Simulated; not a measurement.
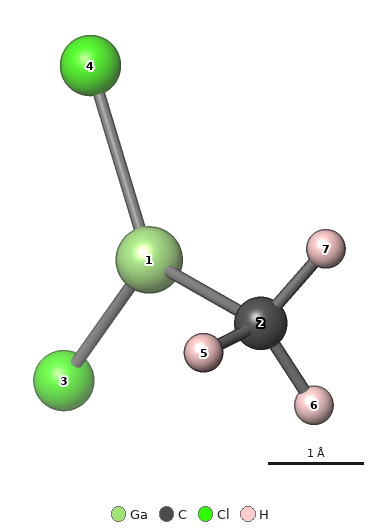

**Figure 1.** The starting structure (ball-and-stick view, seen at a tilt; atoms are numbered from 1 in the order of the input). Sticks mark near contacts.

# CH$_{3}$Cl$_{2}$Ga: geometry relaxation

System: CH$_{3}$Cl$_{2}$Ga.
Method: RKS PBE0-D4/def2-TZVP.

Figures and captions count atoms from 1; the log counts them from 0 in places.

Input file:
```yaml
crystal:
  periodic: [false, false, false]
  atoms:
    - {symbol: Ga, position_ang: [0.526535, -0.744211, 0.121242]}
    - {symbol: C, position_ang: [0.664398, 1.121203, -0.406243]}
    - {symbol: Cl, position_ang: [0.232343, -2.332688, -1.284128]}
    - {symbol: Cl, position_ang: [0.789737, -1.408112, 2.139380]}
    - {symbol: H, position_ang: [1.704534, 1.348753, -0.648894]}
    - {symbol: H, position_ang: [0.051509, 1.306420, -1.288367]}
    - {symbol: H, position_ang: [0.347100, 1.766717, 0.412654]}
basis:
  gaussian: {orbitals: def2-TZVP}
hamiltonian: {xc: pbe0, dispersion: d4}
relax: {f_tol: 0.005, max_steps: 200}
```

Run on 8 threads of Intel Xeon, 31 GiB of memory available, shared host.

Launch command:
```bash
dft run in.yaml --threads 8 --pin off --events-out ev --progress --plain --max-ram 19148MiB
```

The program's output:
```
Functional definition: PBE0
  name "PBE0"
  cite "Adamo & Barone, J. Chem. Phys. 110, 6158 (1999) doi:10.1063/1.478522"
  cite "Perdew, Burke & Ernzerhof, Phys. Rev. Lett. 77, 3865 (1996) doi:10.1103/PhysRevLett.77.3865"
  parent pbe
  parameter a = 0.25
  parameter kappa = 0.804
  parameter beta = 0.06672455060314922
  exchange = (1 - a)*pbe_x(kappa = kappa, mu = beta*pi^2/3) + a*exact_x
  correlation = pbe_c(beta = beta)
1261 factors; their error is unknown
mean field evaluation 1: about -78490.7620 eV, gradient 5.6e1 eV
mean field evaluation 2: about -78487.0226 eV, gradient 6.9e1 eV
mean field evaluation 4: about -78497.1948 eV, gradient 2.6e0 eV
mean field evaluation 8: about -78497.2076 eV, gradient 3.8e-2 eV
mean field evaluation 16: about -78497.4627 eV, gradient 5.2e-5 eV
mean field -78497.46269130 eV, -2884.7285464142 hartree, gradient 5.2e-5 eV, S^2 0.000000; 0 other end points of the search recorded, 0 dependent functions left out
the calculation of the forces begins
reference -78497.46272034 eV, -2884.7285474814 hartree; 37, 37 occupied and 134, 134 virtual orbitals, 1261 factors
relax step   1: F+E_penalty+E_count = -78497.61074744 eV  Δ(F+E_penalty+E_count) = +0.000e0 eV  max|allowed force component| = 1.338e-1 eV/Å  Δτ_max = 0.0000 Å  (25 SCF iters, accepted)
these checks for a lower state are left out or cut short: starts, cluster_reference, orbital_swaps, neighbouring_geometries, increment
1261 factors; their error is unknown
mean field -78497.46468454 eV, -2884.7286196644 hartree, gradient 9.1e-6 eV, S^2 0.000000; 0 other end points of the search recorded, 0 dependent functions left out
the calculation of the forces begins
reference -78497.46471354 eV, -2884.7286207301 hartree; 37, 37 occupied and 134, 134 virtual orbitals, 1261 factors
relax step   2: F+E_penalty+E_count = -78497.61283210 eV  Δ(F+E_penalty+E_count) = -2.085e-3 eV  max|allowed force component| = 1.805e-2 eV/Å  Δτ_max = 0.0208 Å  (30 SCF iters, accepted)
these checks for a lower state are left out or cut short: starts, cluster_reference, orbital_swaps, neighbouring_geometries, increment
1261 factors; their error is unknown
mean field -78497.46485833 eV, -2884.7286260511 hartree, gradient 9.1e-6 eV, S^2 0.000000; 0 other end points of the search recorded, 0 dependent functions left out
the calculation of the forces begins
reference -78497.46488732 eV, -2884.7286271164 hartree; 37, 37 occupied and 134, 134 virtual orbitals, 1261 factors
relax step   3: F+E_penalty+E_count = -78497.61303238 eV  Δ(F+E_penalty+E_count) = -2.003e-4 eV  max|allowed force component| = 8.999e-3 eV/Å  Δτ_max = 0.0066 Å  (31 SCF iters, accepted)
these checks for a lower state are left out or cut short: starts, cluster_reference, orbital_swaps, neighbouring_geometries, increment
1261 factors; their error is unknown
mean field evaluation 32: about -78497.2067 eV, gradient 3.2e-4 eV
mean field -78497.46491342 eV, -2884.7286280755 hartree, gradient 9.1e-6 eV, S^2 0.000000; 0 other end points of the search recorded, 0 dependent functions left out
the calculation of the forces begins
reference -78497.46494240 eV, -2884.7286291406 hartree; 37, 37 occupied and 134, 134 virtual orbitals, 1261 factors
relax step   4: F+E_penalty+E_count = -78497.61308489 eV  Δ(F+E_penalty+E_count) = -5.251e-5 eV  max|allowed force component| = 8.184e-3 eV/Å  Δτ_max = 0.0059 Å  (31 SCF iters, accepted)
these checks for a lower state are left out or cut short: starts, cluster_reference, orbital_swaps, neighbouring_geometries, increment
1261 factors; their error is unknown
mean field -78497.46491539 eV, -2884.7286281478 hartree, gradient 7.6e-5 eV, S^2 0.000000; 0 other end points of the search recorded, 0 dependent functions left out
the calculation of the forces begins
reference -78497.46494437 eV, -2884.7286292128 hartree; 37, 37 occupied and 134, 134 virtual orbitals, 1261 factors
relax step   5: F+E_penalty+E_count = -78497.61308568 eV  Δ(F+E_penalty+E_count) = -7.892e-7 eV  max|allowed force component| = 2.392e-3 eV/Å  Δτ_max = 0.0003 Å  (18 SCF iters, accepted)
```

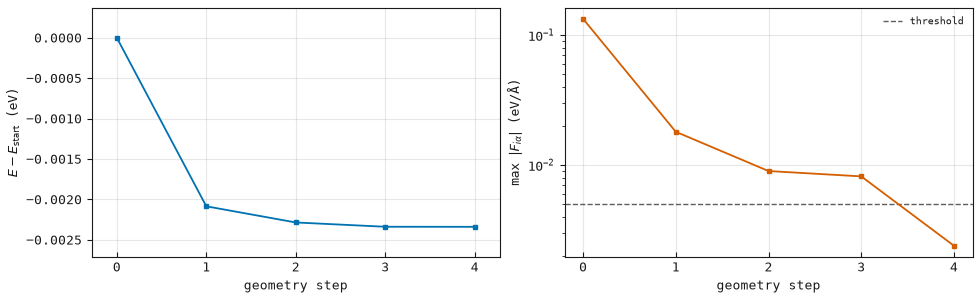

**Figure 2.** Progress of the relaxation, step by step (the first geometry is step 0 here and step 1 in the log).

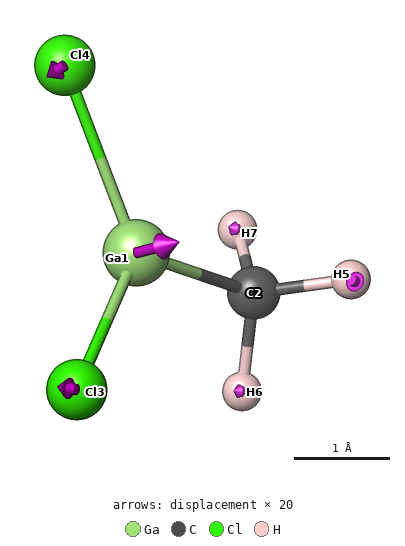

**Figure 3.** The starting structure with the displacements as pink arrows, magnified 20 times (ball-and-stick view, seen at a tilt). The two geometries are laid on each other by the best rigid fit. Over 4 geometry steps the energy falls by 0.002 eV. The largest force component goes from 0.13 to 0.0024 eV/Å. The atom that moves furthest after the best rigid fit is Ga1 (0.029 Å). Largest moves by element: Ga 0.029 Å, Cl 0.013 Å, H 0.012 Å, C 0.001 Å. (Atoms are counted from 1 in the order of the input.)

```
1261 factors; their error is unknown
mean field -78497.46491539 eV, -2884.7286281478 hartree, gradient 7.6e-5 eV, S^2 0.000000; 1 other end points of the search recorded, 0 dependent functions left out
the calculation of the forces begins
reference -78497.46494437 eV, -2884.7286292128 hartree; 37, 37 occupied and 134, 134 virtual orbitals, 1261 factors
Total energy: -78497.61311466 eV, -2884.7340743707 hartree
Atom 0 at     0.555283    -0.746581     0.116802 Å, force    -0.000045    -0.000296     0.000045 eV/Å
Atom 1 at     0.665594     1.121598    -0.406591 Å, force     0.002392     0.000132    -0.000485 eV/Å
Atom 2 at     0.221007    -2.331675    -1.278211 Å, force    -0.000001     0.000028    -0.000089 eV/Å
Atom 3 at     0.777105    -1.408597     2.137381 Å, force     0.000022     0.000069     0.000107 eV/Å
Atom 4 at     1.702794     1.360192    -0.651683 Å, force    -0.001364    -0.000460     0.000360 eV/Å
Atom 5 at     0.049324     1.301596    -1.287112 Å, force    -0.000545     0.000210    -0.000229 eV/Å
Atom 6 at     0.345049     1.761550     0.415057 Å, force    -0.000459     0.000316     0.000291 eV/Å
Dipole moment:     0.032166     0.557504    -0.155970 e Å
```

Trajectory as extended XYZ (Å, eV, eV/Å), 5 frames, from step=1 to step=5:
```
7
Properties=species:S:1:pos:R:3:forces:R:3 step=1 energy=-78497.61075
Ga    0.5265   -0.7442    0.1212    0.1338  -0.0571  -0.0114
C     0.6644    1.1212   -0.4062   -0.0840   0.0191   0.0089
Cl    0.2323   -2.3327   -1.2841   -0.0271   0.0406   0.0455
Cl    0.7897   -1.4081    2.1394   -0.0419   0.0135  -0.0437
H     1.7045    1.3488   -0.6489    0.0036  -0.0279   0.0064
H     0.0515    1.3064   -1.2884    0.0090   0.0080   0.0018
H     0.3471    1.7667    0.4127    0.0066   0.0040  -0.0075
7
Properties=species:S:1:pos:R:3:forces:R:3 step=2 energy=-78497.61283
Ga    0.5471   -0.7457    0.1182    0.0094  -0.0077  -0.0013
C     0.6617    1.1222   -0.4061   -0.0102  -0.0018   0.0026
Cl    0.2266   -2.3321   -1.2796   -0.0053   0.0086   0.0083
Cl    0.7828   -1.4093    2.1372   -0.0080   0.0037  -0.0080
H     1.7024    1.3479   -0.6483    0.0054   0.0180  -0.0058
H     0.0500    1.3075   -1.2888    0.0047  -0.0101   0.0036
H     0.3456    1.7676    0.4131    0.0041  -0.0107   0.0007
7
Properties=species:S:1:pos:R:3:forces:R:3 step=3 energy=-78497.61303
Ga    0.5520   -0.7462    0.1174    0.0003   0.0010  -0.0009
C     0.6635    1.1219   -0.4063    0.0090  -0.0024  -0.0008
Cl    0.2235   -2.3316   -1.2786   -0.0024   0.0000   0.0001
Cl    0.7796   -1.4089    2.1371   -0.0022   0.0002   0.0010
H     1.7025    1.3543   -0.6501   -0.0036   0.0084  -0.0016
H     0.0497    1.3042   -1.2880   -0.0007  -0.0038   0.0002
H     0.3453    1.7644    0.4142   -0.0004  -0.0034   0.0020
7
Properties=species:S:1:pos:R:3:forces:R:3 step=4 energy=-78497.61309
Ga    0.5552   -0.7466    0.1168   -0.0004   0.0002   0.0000
C     0.6654    1.1216   -0.4065    0.0082   0.0000  -0.0014
Cl    0.2211   -2.3316   -1.2783    0.0000  -0.0003  -0.0001
Cl    0.7772   -1.4085    2.1374    0.0000  -0.0002   0.0002
H     1.7028    1.3599   -0.6516   -0.0043  -0.0010   0.0010
H     0.0494    1.3016   -1.2872   -0.0019   0.0005  -0.0008
H     0.3451    1.7617    0.4150   -0.0015   0.0009   0.0010
7
Properties=species:S:1:pos:R:3:forces:R:3 step=5 energy=-78497.61309
Ga    0.5553   -0.7466    0.1168    0.0000  -0.0003   0.0000
C     0.6656    1.1216   -0.4066    0.0024   0.0001  -0.0005
Cl    0.2210   -2.3317   -1.2782    0.0000   0.0000  -0.0001
Cl    0.7771   -1.4086    2.1374    0.0000   0.0001   0.0001
H     1.7028    1.3602   -0.6517   -0.0014  -0.0005   0.0004
H     0.0493    1.3016   -1.2871   -0.0005   0.0002  -0.0002
H     0.3450    1.7615    0.4151   -0.0005   0.0003   0.0003
```

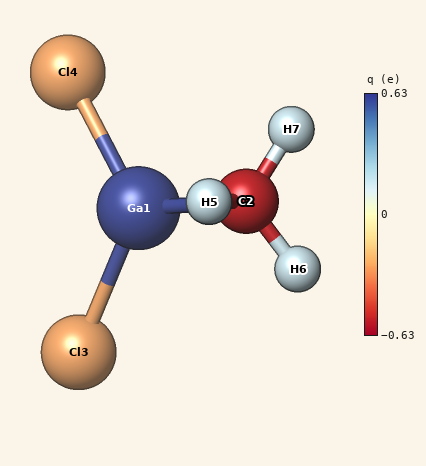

**Figure 4.** Mulliken charges, as the colour of each atom (ball-and-stick view, seen at a tilt; atoms are numbered from 1 in the order of the input; Mulliken charges depend strongly on the basis). By element: Ga +0.60, C −0.54, Cl −0.27 and H +0.16 e.

Results in brief:

| quantity | value |
| --- | --- |
| outcome | converged |
| total energy | −78497.6131 eV |
| mean-field energy | −78497.4649 eV |
| dispersion energy | −0.1482 eV |
| SCF solution under orbital rotations | stable |
| largest force (length of the vector) at the end | 0.002 eV/Å |
| dipole moment | 2.78 D |
| wall time | 6 s (CPU time 38 s) |
| peak memory | 0.51 GiB |
